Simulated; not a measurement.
**A series of single points on LiH**

System: LiH (Fm-3m, 2 atoms in the cell).
Method: Kohn-Sham DFT of a periodic cell, PBE, all-electron LAPW, scalar-relativistic, no spin polarisation.

The 7 runs differ only in the geometry, by an even scaling of the cell at fixed fractional positions. The structure derives from an entry of the Crystallography Open Database.

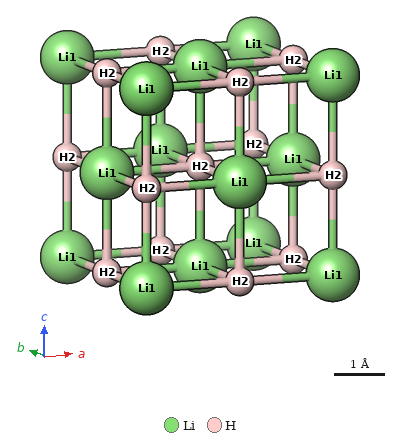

Figure 1. The structure of run 4 (ball-and-stick view of the cell 4 times as large as that of the calculation, set on its symmetry axes, seen slightly off an axis; atoms are numbered from 1 in the order of the input).

### Input of run 4
```yaml
crystal:
  lattice:
    - [0.0, 2.03675, 2.03675]
    - [2.03675, 0.0, 2.03675]
    - [2.03675, 2.03675, 0.0]
  atoms:
    - { symbol: Li, position: [0.0, 0.0, 0.0] }
    - { symbol: H, position: [0.5, 0.5, 0.5] }
kpoints:
  mp_grid: { grid: [11, 11, 11] }
scf:
  occupations: { method: fermi_dirac, width: 0.05 }
hamiltonian:
  xc: pbe
  pseudopotentials: { kind: all_electron, lapw: { basis_error: 0.0005 } }
output:
  forces: true
  stress: true
  eigenvalues: true
```

Command:
```bash
dft run input.yaml --threads 1 --pin off --max-ram 3072MiB --backend cpu --events-out ev --progress --plain --runs-dir out
```

Lattice vectors (Å) and fractional positions of run 4:
```
   0.000000    2.036750    2.036750
   2.036750    0.000000    2.036750
   2.036750    2.036750    0.000000
Li  0.000000  0.000000  0.000000
H   0.500000  0.500000  0.500000
```

Run 6 differs from it as follows:
```diff
-    - [0.0, 2.03675, 2.03675]
-    - [2.03675, 0.0, 2.03675]
-    - [2.03675, 2.03675, 0.0]
+    - [0.0, 2.0635524157, 2.0635524157]
+    - [2.0635524157, 0.0, 2.0635524157]
+    - [2.0635524157, 2.0635524157, 0.0]
```

### Results, with one run withheld

```tsv
run	volume per atom (Å³)	free energy per atom, from the lowest run given (meV)	pressure (GPa)	gap on the mesh (eV)
1	7.942	0.06	0.44	3.17
2	8.111	0.00	−0.32	3.18
3	8.280	0.72	−1.02	3.19
4	8.449	2.14	−1.66	3.20
5	8.618	4.21	−2.25	3.21
6	8.787	?	?	?
7	8.956	10.06	−3.27	3.23
```

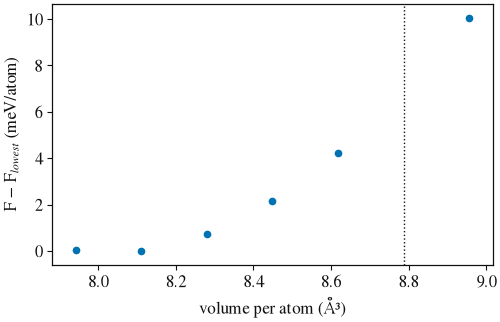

Figure 2. Free energy per atom of the runs given; the dotted line marks run 6.

What should run 6 give?

A cubic polynomial in V^(−2/3) (the Birch–Murnaghan form), fitted to the 6 runs given, misses them by under 0.01 meV per atom. With x = V^(−2/3) − 0.24235 Å⁻², it reads F = 1.4945 − 458.8 x + 33856 x² − 40674 x³ (meV per atom). At run 6 it gives 6.87 meV per atom, and the run itself gives 6.86. The slope of the fit gives a pressure −dF/dV of −2.78 GPa there, and the run prints −2.78 GPa. The fit has its minimum at 8.038 Å³ per atom, where V d²F/dV² gives 36.3 GPa: the bulk modulus at this level, since symmetry fixes the shape and the positions. The gap on the mesh goes, without turning, from 3.17 eV in run 1 to 3.23 eV in run 7; run 6 has 3.22 eV. These are gaps of this functional on this mesh, which can miss the band edges; they aren't the measured gap.

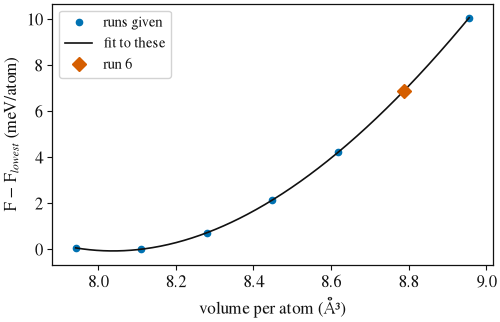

Figure 3. The fit and the withheld run.

### Output, shortened to warnings, some set-up lines, iterations and results (run 6)
```
Basis set: ecut = 189.87063634985503 eV, 113 PW (Γ), exchange–correlation at level 2
Symmetry: 48 space group operations
k-points: 56 of 1331
Initial density: superposition of atomic densities (chi_scale 0.1, normalization cell, long waves kept (reshape's long-wave potential 0.00 eV rms))
[...]
SCF iter   1: F=—  HF=-221.607419 eV  |F-HF|=—  |Δ(HF+E_count)|=         —  Δρ=4.27e-2  dr2=3.41e-1  ethr=8.54e-3  ⟨swp⟩=2.0  Hψ=2659  notcnv=0
SCF iter   2: F=—  HF=-221.394987 eV  |F-HF|=—  |Δ(HF+E_count)|=   2.12e-1  Δρ=1.45e-2  dr2=3.96e-2  ethr=8.53e-3  ⟨swp⟩=2.0  Hψ=1008  notcnv=0
SCF iter   3: F=—  HF=-221.377831 eV  |F-HF|=—  |Δ(HF+E_count)|=   1.72e-2  Δρ=1.02e-3  dr2=1.71e-4  ethr=4.27e-6  ⟨swp⟩=2.0  Hψ=1689  notcnv=0
SCF iter   4: F=—  HF=-221.378339 eV  |F-HF|=—  |Δ(HF+E_count)|=         —  Δρ=9.33e-5  dr2=1.64e-6  ethr=4.27e-6  ⟨swp⟩=2.8  Hψ=827  notcnv=0
SCF iter   5: F=-221.378339 eV  HF=-221.378339 eV  |F-HF|=3.48e-8  |Δ(HF+E_count)|=   3.17e-7  Δρ=3.20e-6  dr2=1.67e-9  ethr=4.09e-8  ⟨swp⟩=2.2  Hψ=795  notcnv=0
SCF 1 converged in 5 iterations: F = -221.378339 eV  dr2 = 1.67e-9
SCF converged after 5 iterations
Free energy (F): -221.378339 eV
Harris-Foulkes:  -221.378339 eV  (|F-HF|=3.48e-8)
Internal energy: -221.378339 eV  (E = F + TS)
E sigma→0 (E₀):  -221.378339 eV
Fermi energy:    1.734426 eV
--- Per-component energies (eV) ---
  E_band       = -92.325999
  E_kinetic    = 218.236931
  E_xc         = -61.035244
  E_electrostatic = -378.580026  (all electrons and nuclei)
  E_smearing   = -0.000000  (= −TS)
  E_closure    = 0.000000  (closes the sum)
  E_atoms      = -215.272876  (free atoms, spherical and without spin; not in F)
  Σ components = -221.378339   (vs F -221.378339, Δ=0.00e0)
  Basis errors (estimates in eV, not in F): energy 1.5e-4 per atom: plane waves 1.3e-4 (7.2e-5 summed), levels above the bands 9.8e-128, relativity 5.8e-10, radial functions 2.1e-5, core shells 0.0e0; eigenvalues (radial functions only) 3.9e-4; not estimated: angular momenta, meshes, grids; target …
--- Forces (eV/Å), atoms counted from 1 ---
  atom   1  Li    -0.00000000     0.00000000    -0.00000000
  atom   2  H      0.00000000    -0.00000000    -0.00000000
  max |Σ_I F_I| component: 7.35e-31 eV/Å
--- Stress (GPa, compression-positive) ---
       -2.780806       0.000000      -0.000000
        0.000000      -2.780806      -0.000000
       -0.000000      -0.000000      -2.780806
  P = ⅓ Tr σ = -2.7808 GPa (-27.808 kbar)
```

Timing: 7 timed runs behind this (PBE single point; inputs of 2 atoms) took 0.72 to 0.74 s of wall time each (median 0.73 s), on one thread of AMD EPYC 9R45 (Zen 5). The hosts were shared, and the program was a development build.
